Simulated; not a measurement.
Geometry relaxation of Mn2B (part 1 of 2)

- system: Mn2B (6 atoms in the cell)
- method: DFT PBEsol, scalar-relativistic, plane waves, PAW, spin-polarised

The structure derives from a Materials Project entry. It belongs to a series of runs on one base structure; here: volume × 0.98. Figures and captions count atoms from 1; the log counts them from 0 in places.

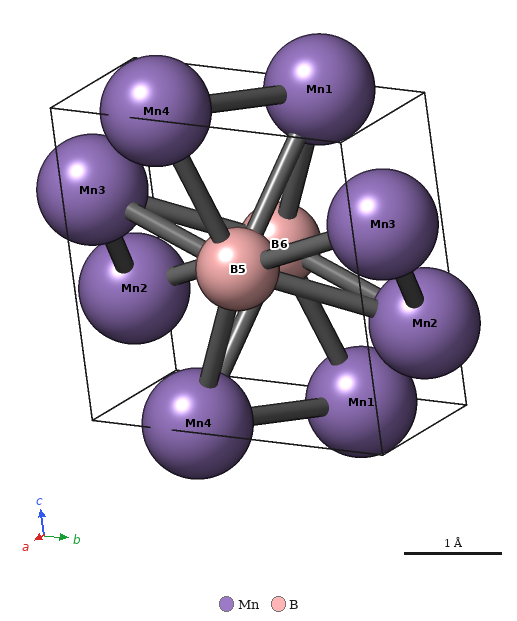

The input geometry (ball-and-stick view of the reduced cell, seen slightly off an axis; atoms are numbered from 1 in the order of the input). An atom can appear more than once, as a periodic image.

## Input
```yaml
crystal:
  lattice:
    - [0.0, 3.5194898636, 3.523622988]
    - [2.019195124, 0.0, 3.523622988]
    - [2.019195124, 3.5194898636, 0.0]
  atoms:
    - { symbol: Mn, position: [0.8414842852, 0.1585157148, 0.8414842852], spin: 0.59 }
    - { symbol: Mn, position: [0.6582736016, 0.6582736111, 0.3417263889], spin: -0.05 }
    - { symbol: Mn, position: [0.3417263889, 0.3417263984, 0.6582736016], spin: -0.05 }
    - { symbol: Mn, position: [0.1585160387, 0.8414839613, 0.1585160387], spin: -0.59 }
    - { symbol: B, position: [0.2499998429, 0.2500001571, 0.2499998429] }
    - { symbol: B, position: [0.7499998429, 0.7500001571, 0.7499998429] }
basis:
  ecutwfc: 420
  ecutrho_ratio: 4
kpoints:
  mp_grid: { grid: [8, 8, 8] }
hamiltonian:
  xc: pbesol
scf:
  occupations: { method: gaussian, width: 0.05 }
output:
  forces: true
  stress: true
  eigenvalues: true
  populations: true
magnetization:
  spin_polarized: true
relax:
  f_tol: 0.01
  max_steps: 40
  cell: { stress_tol: 0.1, fix: [volume] }
```

Launch command:
```bash
dft run input.yaml --threads 4 --pin off --max-ram 8192MiB --backend cpu --events-out ev --progress --plain --runs-dir out
```

## The program's output
```
Engine: dft, aarch64-unknown-linux-gnu
Pseudopotentials: kind: paw
Pseudopotential: Mn, paw, valence charge 15, recommended cutoff 420 eV (normal), Mn.paw
Pseudopotential: B, paw, valence charge 3, recommended cutoff 420 eV (normal), B.paw
Functional definition: PBEsol
  exchange = pbesol_x
  correlation = pbesol_c
Crystal: 6 atoms, lattice volume = 50.082 Å³
Basis set: ecut = 420 eV, 987 PW (Γ), exchange–correlation on 72×60×60 points (8 copies of the dense FFT grid, shifted against one another)
Bands: 41, of which v1, the nominal top of the filled ones, is band 33 counted from 1 (32 counted from 0)
Symmetry: 4 space group operations
Space group: Fmm2 (ITA 42), of the structure as read, at distance tolerance 3.7e-5 Å
Magnetic group: BNS 42.219 (UNI 317), of the structure as read, at distance tolerance 3.7e-5 Å
k-points: 95 of 512 (time reversal used)
Non-local potential: Mn, projectors of the file, l = 0: 3, l = 1: 2, l = 2: 3, l = 3: 1
Non-local potential: B, projectors of the file, l = 0: 2, l = 1: 2, l = 2: 1
PAW form: soft (Blöchl's): semilocal exchange-correlation on the pseudo side does not see the compensation charge
PAW frozen core: Mn, regenerated for the run's functional, and the local potential with it (the file was generated under x = pbe(κ = 0.804, μ = 0.2195149727645171), c = pbe(β = 0.06672455060314922))
PAW frozen core: B, regenerated for the run's functional, and the local potential with it (the file was generated under x = pbe(κ = 0.804, μ = 0.2195149727645171), c = pbe(β = 0.06672455060314922))
PAW one-centre angular grid: Mn, 590 points (default); XC on 64 Gauss nodes
PAW one-centre angular grid: B, 110 points (default); XC on 64 Gauss nodes
Initial density: superposition of atomic densities (chi_scale 0.1, normalization cell)
Starting moments: Σ|m| = 1.28 μB on 4 of 6 sites
Initial wavefunctions: pseudopotential atomic-orbital guess
Functional: x = pbesol(κ = 0.804, μ = 0.12345679012345678), c = pbesol(β = 0.046)
SCF iter   1: F=—  HF=-15786.585146 eV  |F-HF|=—  |Δ(HF+E_count)|=         —  Δρ=9.73e-2 (↑9.57e-2 ↓9.73e-2)  dr2=1.61e1  dr2_m=2.05e-2  M=-0.051 μB ∫|m|=1.083 μB  β_m=0.30  ethr=3.10e-3  ⟨swp⟩=6.1  Hψ=27465  notcnv=0
Mixer restart at iter 1: flushing history
preconditioner: auto → Kerker (q_TF=auto, 2.857 Å⁻¹)  [metal: Δε(μ)=0.012 eV  Ē_g=6.788 eV  σ=0.050 eV  W_gap=0.14  n_scr=16 (ndim 8)  ℏωp=30.6 eV  f_vac=0.000  D(μ)=2.92/eV (n_scr^D=34)]
spin=Collinear: Kerker preconditioning applied to the charge; magnetization (m = ρ↑ − ρ↓) channel mixes plain (no charge-response kernel on spin).
SCF iter   2: F=—  HF=-15779.589528 eV  |F-HF|=—  |Δ(HF+E_count)|=    7.00e0  Δρ=3.68e-2 (↑3.57e-2 ↓3.68e-2)  dr2=2.55e0  dr2_m=4.89e-3  M=-0.048 μB ∫|m|=1.152 μB  β_m=0.38  ethr=3.10e-3  ⟨swp⟩=3.0  Hψ=16687  notcnv=0  defer=298
SCF iter   3: F=—  HF=-15780.925945 eV  |F-HF|=—  |Δ(HF+E_count)|=    1.34e0  Δρ=1.07e-2 (↑1.07e-2 ↓1.04e-2)  dr2=7.18e-2  dr2_m=1.79e-3  M=-0.038 μB ∫|m|=1.184 μB  β_m=0.63  ethr=3.10e-3  ⟨swp⟩=2.0  Hψ=11942  notcnv=0  defer=304
SCF iter   4: F=—  HF=-15783.064528 eV  |F-HF|=—  |Δ(HF+E_count)|=         —  Δρ=7.98e-3 (↑7.98e-3 ↓6.65e-3)  dr2=8.66e-2  dr2_m=2.67e-3  M=-0.007 μB ∫|m|=1.109 μB  β_m=0.63  ethr=1.09e-4  ⟨swp⟩=3.0  Hψ=16440  notcnv=0  defer=304
Mixer restart at iter 4: flushing history
SCF iter   5: F=—  HF=-15783.249533 eV  |F-HF|=—  |Δ(HF+E_count)|=   1.85e-1  Δρ=3.39e-3 (↑3.39e-3 ↓2.97e-3)  dr2=1.27e-2  dr2_m=2.99e-3  M=-0.004 μB ∫|m|=1.061 μB  β_m=0.76  ethr=1.09e-4  ⟨swp⟩=3.0  Hψ=12969  notcnv=0  defer=304
SCF iter   6: F=—  HF=-15783.276259 eV  |F-HF|=—  |Δ(HF+E_count)|=   2.67e-2  Δρ=2.82e-3 (↑2.82e-3 ↓2.69e-3)  dr2=1.40e-2  dr2_m=3.10e-4  M=-0.002 μB ∫|m|=1.041 μB  β_m=0.75  ethr=1.93e-5  ⟨swp⟩=2.0  Hψ=12407  notcnv=0  defer=304
SCF iter   7: F=—  HF=-15783.272304 eV  |F-HF|=—  |Δ(HF+E_count)|=   3.95e-3  Δρ=2.12e-3 (↑2.12e-3 ↓1.71e-3)  dr2=3.61e-3  dr2_m=4.92e-4  M=-0.001 μB ∫|m|=0.988 μB  β_m=0.87  ethr=1.93e-5  ⟨swp⟩=2.4  Hψ=13946  notcnv=0  defer=304
SCF iter   8: F=—  HF=-15783.275485 eV  |F-HF|=—  |Δ(HF+E_count)|=   3.18e-3  Δρ=1.96e-3 (↑1.54e-3 ↓1.96e-3)  dr2=1.80e-3  dr2_m=8.39e-4  M=-0.000 μB ∫|m|=0.961 μB  β_m=0.94  ethr=5.48e-6  ⟨swp⟩=2.0  Hψ=10993  notcnv=0  defer=304
SCF iter   9: F=—  HF=-15783.275574 eV  |F-HF|=—  |Δ(HF+E_count)|=   8.83e-5  Δρ=1.67e-3 (↑1.67e-3 ↓9.11e-4)  dr2=1.87e-3  dr2_m=2.97e-4  M=-0.001 μB ∫|m|=0.931 μB  β_m=0.20  ethr=2.72e-6  ⟨swp⟩=2.0  Hψ=14614  notcnv=0  defer=304
SCF iter  10: F=—  HF=-15783.274931 eV  |F-HF|=—  |Δ(HF+E_count)|=   6.43e-4  Δρ=7.91e-4 (↑7.91e-4 ↓5.58e-4)  dr2=1.27e-4  dr2_m=1.90e-4  M=-0.000 μB ∫|m|=0.912 μB  β_m=0.64  ethr=2.72e-6  ⟨swp⟩=2.0  Hψ=11616  notcnv=0  defer=304
SCF iter  11: F=—  HF=-15783.275432 eV  |F-HF|=—  |Δ(HF+E_count)|=   5.01e-4  Δρ=3.52e-4 (↑2.24e-4 ↓3.52e-4)  dr2=1.07e-5  dr2_m=3.63e-5  M=0.000 μB ∫|m|=0.831 μB  β_m=0.79  ethr=1.92e-7  ⟨swp⟩=2.1  Hψ=12831  notcnv=0  defer=304
SCF iter  12: F=—  HF=-15783.275441 eV  |F-HF|=—  |Δ(HF+E_count)|=   8.75e-6  Δρ=1.88e-4 (↑6.32e-5 ↓1.88e-4)  dr2=1.78e-5  dr2_m=4.57e-6  M=0.000 μB ∫|m|=0.783 μB  β_m=0.89  ethr=1.62e-8  ⟨swp⟩=2.7  Hψ=15023  notcnv=0  defer=304
SCF iter  13: F=—  HF=-15783.275452 eV  |F-HF|=—  |Δ(HF+E_count)|=   1.11e-5  Δρ=1.41e-4 (↑1.41e-4 ↓1.06e-4)  dr2=1.73e-5  dr2_m=2.79e-6  M=0.000 μB ∫|m|=0.776 μB  β_m=0.93  ethr=1.62e-8  ⟨swp⟩=2.0  Hψ=12923  notcnv=0  defer=304
SCF iter  14: F=—  HF=-15783.275451 eV  |F-HF|=—  |Δ(HF+E_count)|=   1.08e-6  Δρ=4.72e-5 (↑4.72e-5 ↓4.38e-5)  dr2=1.65e-6  dr2_m=5.28e-7  M=0.000 μB ∫|m|=0.775 μB  β_m=0.96  ethr=1.62e-8  ⟨swp⟩=2.0  Hψ=12610  notcnv=0  defer=304
SCF iter  15: F=—  HF=-15783.384736 eV  |F-HF|=—  |Δ(HF+E_count)|=         —  Δρ=2.90e-2 (↑2.87e-2 ↓2.90e-2)  dr2=2.48e-4  dr2_m=3.82e-1  M=-0.573 μB ∫|m|=1.403 μB  β_m=1.00  ethr=2.50e-9  ⟨swp⟩=2.0  Hψ=12297  notcnv=0  defer=304
Mixer restart at iter 15: flushing history
SCF iter  16: F=—  HF=-15783.284234 eV  |F-HF|=—  |Δ(HF+E_count)|=   1.01e-1  Δρ=1.44e-2 (↑1.33e-2 ↓1.44e-2)  dr2=6.13e-4  dr2_m=8.81e-2  M=-0.097 μB ∫|m|=1.023 μB  β_m=0.96  ethr=7.58e-5  ⟨swp⟩=2.1  Hψ=11949  notcnv=0  defer=304
SCF iter  17: F=—  HF=-15783.275135 eV  |F-HF|=—  |Δ(HF+E_count)|=   9.10e-3  Δρ=5.63e-3 (↑5.63e-3 ↓4.36e-3)  dr2=8.51e-4  dr2_m=1.14e-2  M=-0.036 μB ∫|m|=0.913 μB  β_m=0.98  ethr=9.29e-7  ⟨swp⟩=2.3  Hψ=16046  notcnv=0  defer=305
SCF iter  18: F=—  HF=-15783.276935 eV  |F-HF|=—  |Δ(HF+E_count)|=   1.80e-3  Δρ=4.51e-3 (↑2.56e-3 ↓4.51e-3)  dr2=5.73e-3  dr2_m=4.29e-3  M=-0.010 μB ∫|m|=0.820 μB  β_m=0.99  ethr=9.29e-7  ⟨swp⟩=2.6  Hψ=16594  notcnv=0  defer=304
SCF iter  19: F=—  HF=-15783.275770 eV  |F-HF|=—  |Δ(HF+E_count)|=   1.17e-3  Δρ=3.06e-3 (↑3.06e-3 ↓1.61e-3)  dr2=2.40e-3  dr2_m=2.00e-3  M=-0.004 μB ∫|m|=0.797 μB  β_m=0.62  ethr=9.29e-7  ⟨swp⟩=2.9  Hψ=16856  notcnv=0  defer=303
SCF iter  20: F=—  HF=-15783.275852 eV  |F-HF|=—  |Δ(HF+E_count)|=   8.19e-5  Δρ=2.17e-3 (↑5.93e-4 ↓2.17e-3)  dr2=2.61e-3  dr2_m=3.85e-4  M=0.001 μB ∫|m|=0.754 μB  β_m=0.68  ethr=9.29e-7  ⟨swp⟩=2.3  Hψ=15397  notcnv=0  defer=303
SCF iter  21: F=—  HF=-15783.275390 eV  |F-HF|=—  |Δ(HF+E_count)|=   4.62e-4  Δρ=6.66e-4 (↑6.66e-4 ↓6.07e-4)  dr2=2.21e-5  dr2_m=1.79e-4  M=0.006 μB ∫|m|=0.750 μB  β_m=0.84  ethr=9.29e-7  ⟨swp⟩=2.1  Hψ=14850  notcnv=0  defer=303
SCF iter  22: F=—  HF=-15783.275450 eV  |F-HF|=—  |Δ(HF+E_count)|=   6.06e-5  Δρ=1.81e-4 (↑1.81e-4 ↓8.51e-5)  dr2=6.80e-6  dr2_m=7.38e-6  M=0.001 μB ∫|m|=0.743 μB  β_m=0.89  ethr=3.34e-8  ⟨swp⟩=2.4  Hψ=14328  notcnv=0  defer=303
SCF iter  23: F=—  HF=-15783.275452 eV  |F-HF|=—  |Δ(HF+E_count)|=         —  Δρ=1.90e-4 (↑6.03e-5 ↓1.90e-4)  dr2=1.22e-5  dr2_m=5.94e-6  M=-0.000 μB ∫|m|=0.745 μB  ethr=1.03e-8  ⟨swp⟩=2.0  Hψ=13361  notcnv=0  defer=303
Mixer restart at iter 23: flushing history
SCF iter  24: F=—  HF=-15783.275453 eV  |F-HF|=—  |Δ(HF+E_count)|=         —  Δρ=4.69e-5 (↑4.69e-5 ↓3.73e-5)  dr2=3.07e-6  dr2_m=1.52e-7  M=0.000 μB ∫|m|=0.773 μB  β_m=0.89  ethr=2.50e-9  ⟨swp⟩=4.1  Hψ=22883  notcnv=0  defer=265
SCF iter  25: F=—  HF=-15783.275453 eV  |F-HF|=—  |Δ(HF+E_count)|=   3.92e-7  Δρ=7.57e-5 (↑4.53e-5 ↓7.57e-5)  dr2=4.32e-6  dr2_m=3.97e-7  M=0.000 μB ∫|m|=0.773 μB  β_m=0.66  ethr=2.50e-9  ⟨swp⟩=2.0  Hψ=15343  notcnv=0  defer=264
SCF iter  26: F=—  HF=-15783.275453 eV  |F-HF|=—  |Δ(HF+E_count)|=   4.01e-7  Δρ=2.14e-5 (↑2.11e-5 ↓2.14e-5)  dr2=7.63e-8  dr2_m=1.98e-7  M=0.000 μB ∫|m|=0.773 μB  β_m=0.83  ethr=2.50e-9  ⟨swp⟩=2.0  Hψ=13493  notcnv=0  defer=264
SCF iter  27: F=—  HF=-15783.275453 eV  |F-HF|=—  |Δ(HF+E_count)|=   3.09e-9  Δρ=1.90e-5 (↑1.90e-5 ↓1.63e-5)  dr2=2.23e-7  dr2_m=8.55e-8  M=0.000 μB ∫|m|=0.773 μB  β_m=0.83  ethr=1.16e-10  ⟨swp⟩=2.0  Hψ=13680  notcnv=0  defer=265
SCF iter  28: F=—  HF=-15783.275453 eV  |F-HF|=—  |Δ(HF+E_count)|=   6.85e-8  Δρ=1.53e-5 (↑1.16e-5 ↓1.53e-5)  dr2=3.68e-7  dr2_m=3.20e-9  M=0.000 μB ∫|m|=0.773 μB  β_m=0.71  ethr=1.16e-10  ⟨swp⟩=2.0  Hψ=13835  notcnv=0  defer=264
SCF iter  29: F=—  HF=-15783.275453 eV  |F-HF|=—  |Δ(HF+E_count)|=   6.06e-8  Δρ=6.37e-6 (↑6.37e-6 ↓1.89e-6)  dr2=2.42e-8  dr2_m=3.22e-9  M=0.000 μB ∫|m|=0.773 μB  β_m=0.73  ethr=1.16e-10  ⟨swp⟩=2.0  Hψ=13830  notcnv=0  defer=265
SCF iter  30: F=—  HF=-15783.275453 eV  |F-HF|=—  |Δ(HF+E_count)|=   2.81e-9  Δρ=5.71e-6 (↑5.71e-6 ↓2.85e-6)  dr2=1.86e-8  dr2_m=3.78e-9  M=0.000 μB ∫|m|=0.773 μB  β_m=0.86  ethr=3.67e-11  ⟨swp⟩=2.0  Hψ=10581  notcnv=0  defer=265
SCF iter  31: F=—  HF=-15783.275453 eV  |F-HF|=—  |Δ(HF+E_count)|=   4.78e-9  Δρ=4.50e-6 (↑4.50e-6 ↓2.98e-6)  dr2=6.63e-9  dr2_m=4.93e-9  M=-0.000 μB ∫|m|=0.773 μB  β_m=0.93  ethr=2.82e-11  ⟨swp⟩=2.0  Hψ=12044  notcnv=0  defer=265
SCF iter  32: F=—  HF=-15783.275453 eV  |F-HF|=—  |Δ(HF+E_count)|=  6.42e-10  Δρ=1.28e-6 (↑8.23e-7 ↓1.28e-6)  dr2=1.40e-10  dr2_m=4.95e-10  M=0.000 μB ∫|m|=0.773 μB  β_m=0.97  ethr=1.00e-11  ⟨swp⟩=2.0  Hψ=11579  notcnv=0  defer=265
SCF iter  33: F=-15783.275453 eV  HF=-15783.275453 eV  |F-HF|=1.77e-8  |Δ(HF+E_count)|=  7.15e-10  Δρ=2.99e-6 (↑2.70e-6 ↓2.99e-6)  dr2=1.82e-8  dr2_m=2.11e-11  M=0.000 μB ∫|m|=0.772 μB  ethr=1.00e-12  ⟨swp⟩=6.0  Hψ=24934  notcnv=0
SCF 1 converged in 33 iterations: F = -15783.275453 eV  dr2 = 1.82e-8
  greatest PAW one-centre occupation: 1.000 electrons in one spin orbital (limit 2), on the Mn atom at site 0 (counted from 0), in its partial waves of l = 0
relax step   1: F+E_penalty+E_count = -15783.27545300 eV  Δ(F+E_penalty+E_count) = +0.000e0 eV  max|allowed force component| = 2.904e-2 eV/Å  Δτ_max = 0.0000 Å  P = +6.686 GPa  Ω = 50.082 Å³  fix = [volume]  reactions: volume +6.686 GPa  (33 SCF iters, dr2 threshold 1.00e-7 eV, accepted)
Initial density: handed on by an earlier stage of this run
Starting moments: Σ|m| = 1.28 μB on 4 of 6 sites; this step starts from the density that it was given
Initial wavefunctions: those handed on with the density
iter 1 solved again at ethr=2.34e-8 eV; its pass at ethr=3.10e-3 eV (dr2=1.55e-5 eV) is discarded
SCF iter   1: F=—  HF=-15783.275601 eV  |F-HF|=—  |Δ(HF+E_count)|=         —  Δρ=1.09e-4 (↑1.09e-4 ↓1.09e-4)  dr2=1.47e-5  dr2_m=2.55e-6  M=0.000 μB ∫|m|=0.770 μB  β_m=0.65  ethr=2.34e-8  ⟨swp⟩=2.1  Hψ=32748  notcnv=0
preconditioner: auto → Kerker (q_TF=auto, 2.110 Å⁻¹)  [metal: Δε(μ)=0.006 eV  Ē_g=5.071 eV  σ=0.050 eV  W_gap=0.07  n_scr=12 (ndim 8)  ℏωp=30.6 eV  f_vac=0.000  D(μ)=3.38/eV (n_scr^D=34)]
spin=Collinear: Kerker preconditioning applied to the charge; magnetization (m = ρ↑ − ρ↓) channel mixes plain (no charge-response kernel on spin).
SCF iter   2: F=—  HF=-15783.275598 eV  |F-HF|=—  |Δ(HF+E_count)|=   2.29e-6  Δρ=7.47e-5 (↑7.47e-5 ↓7.40e-5)  dr2=2.31e-6  dr2_m=2.01e-6  M=-0.000 μB ∫|m|=0.769 μB  β_m=0.65  ethr=2.22e-8  ⟨swp⟩=2.0  Hψ=10533  notcnv=0
SCF iter   3: F=—  HF=-15783.275598 eV  |F-HF|=—  |Δ(HF+E_count)|=   2.77e-8  Δρ=5.57e-5 (↑5.49e-5 ↓5.57e-5)  dr2=4.63e-7  dr2_m=1.23e-6  M=0.000 μB ∫|m|=0.768 μB  β_m=0.82  ethr=3.50e-9  ⟨swp⟩=2.0  Hψ=12577  notcnv=0
SCF iter   4: F=—  HF=-15783.275598 eV  |F-HF|=—  |Δ(HF+E_count)|=   7.88e-9  Δρ=5.45e-5 (↑5.45e-5 ↓5.39e-5)  dr2=4.60e-7  dr2_m=1.21e-6  M=-0.000 μB ∫|m|=0.766 μB  β_m=0.35  ethr=7.02e-10  ⟨swp⟩=2.1  Hψ=13951  notcnv=0
SCF iter   5: F=—  HF=-15783.275598 eV  |F-HF|=—  |Δ(HF+E_count)|=   1.09e-8  Δρ=4.41e-5 (↑4.41e-5 ↓4.40e-5)  dr2=1.36e-8  dr2_m=8.81e-7  M=-0.000 μB ∫|m|=0.765 μB  β_m=0.23  ethr=6.97e-10  ⟨swp⟩=2.5  Hψ=13017  notcnv=0
iter 6 did not close the SCF: its close was put off for a magnetic moment that had not settled (scf_convergence_deferred on its scf_iter line)
SCF iter   6: F=-15783.275598 eV  HF=-15783.275598 eV  |F-HF|=3.03e-7  |Δ(HF+E_count)|=   2.53e-8  Δρ=1.63e-5 (↑1.55e-5 ↓1.63e-5)  dr2=3.24e-7  dr2_m=4.64e-8  M=0.000 μB ∫|m|=0.763 μB  β_m=0.63  ethr=2.07e-11  ⟨swp⟩=2.0  Hψ=29209  notcnv=0
SCF iter   7: F=—  HF=-15783.275599 eV  |F-HF|=—  |Δ(HF+E_count)|=   2.07e-7  Δρ=7.03e-6 (↑7.03e-6 ↓6.99e-6)  dr2=5.10e-8  dr2_m=7.87e-9  M=0.000 μB ∫|m|=0.756 μB  β_m=0.59  ethr=2.07e-11  ⟨swp⟩=3.4  Hψ=17548  notcnv=0
SCF iter   8: F=—  HF=-15783.275599 eV  |F-HF|=—  |Δ(HF+E_count)|=   6.02e-8  Δρ=1.50e-5 (↑1.50e-5 ↓1.50e-5)  dr2=5.82e-7  dr2_m=1.01e-10  M=-0.000 μB ∫|m|=0.755 μB  β_m=0.79  ethr=2.07e-11  ⟨swp⟩=2.1  Hψ=13902  notcnv=0
SCF iter   9: F=-15783.275598 eV  HF=-15783.275599 eV  |F-HF|=2.38e-7  |Δ(HF+E_count)|=   1.51e-8  Δρ=9.95e-6 (↑9.91e-6 ↓9.95e-6)  dr2=2.50e-7  dr2_m=2.76e-11  M=-0.000 μB ∫|m|=0.755 μB  ethr=2.07e-11  ⟨swp⟩=1.8  Hψ=19937  notcnv=0
SCF 2 converged in 9 iterations: F = -15783.275598 eV  dr2 = 2.50e-7
[... from here on the iterations of each SCF are left out, up to the last one ...]
relax step   2: F+E_penalty+E_count = -15783.27559843 eV  Δ(F+E_penalty+E_count) = -1.454e-4 eV  max|allowed force component| = 2.570e-2 eV/Å  Δτ_max = 0.0006 Å  P = +6.663 GPa  Ω = 50.082 Å³  energy of the carried Pulay correction = +5.964e-16 eV  fix = [volume]  reactions: volume +6.663 GPa  (9 SCF iters, dr2 threshold 4.65e-7 eV, accepted)
preconditioner: auto → Kerker (q_TF=auto, 2.110 Å⁻¹)  [metal: Δε(μ)=0.008 eV  Ē_g=5.072 eV  σ=0.050 eV  W_gap=0.08  n_scr=12 (ndim 8)  ℏωp=30.6 eV  f_vac=0.000  D(μ)=3.33/eV (n_scr^D=34)]
spin=Collinear: Kerker preconditioning applied to the charge; magnetization (m = ρ↑ − ρ↓) channel mixes plain (no charge-response kernel on spin).
SCF 3 converged in 11 iterations: F = -15783.275704 eV  dr2 = 7.85e-9
relax step   3: F+E_penalty+E_count = -15783.27570441 eV  Δ(F+E_penalty+E_count) = -1.060e-4 eV  max|allowed force component| = 1.463e-2 eV/Å  Δτ_max = 0.0027 Å  P = +6.622 GPa  Ω = 50.082 Å³  energy of the carried Pulay correction = -6.213e-18 eV  fix = [volume]  reactions: volume +6.622 GPa  (11 SCF iters, dr2 threshold 1.31e-7 eV, accepted)
preconditioner: auto → Kerker (q_TF=auto, 2.110 Å⁻¹)  [metal: Δε(μ)=0.007 eV  Ē_g=5.071 eV  σ=0.050 eV  W_gap=0.07  n_scr=12 (ndim 8)  ℏωp=30.6 eV  f_vac=0.000  D(μ)=3.39/eV (n_scr^D=34)]
spin=Collinear: Kerker preconditioning applied to the charge; magnetization (m = ρ↑ − ρ↓) channel mixes plain (no charge-response kernel on spin).
SCF 4 converged in 9 iterations: F = -15783.275718 eV  dr2 = 2.31e-9
relax step   4: F+E_penalty+E_count = -15783.27571763 eV  Δ(F+E_penalty+E_count) = -1.323e-5 eV  max|allowed force component| = 2.728e-3 eV/Å  Δτ_max = 0.0008 Å  P = +6.623 GPa  Ω = 50.082 Å³  fix = [volume]  reactions: volume +6.623 GPa  (9 SCF iters, dr2 threshold 1.34e-8 eV, accepted)
Initial wavefunctions: pseudopotential atomic-orbital guess (no wavefunctions were taken with the density)
iter 1 solved again at ethr=1.23e-7 eV; its pass at ethr=3.10e-3 eV (dr2=8.13e-5 eV) is discarded
```

Timing: the PBEsol fixed-volume relaxation behind this (6 atoms in its input) took 1.7 min (wall time) on 4 threads of Arm Neoverse V2, with a peak memory of 0.72 GiB. The host was shared, so the time is rough. The program was a development build.
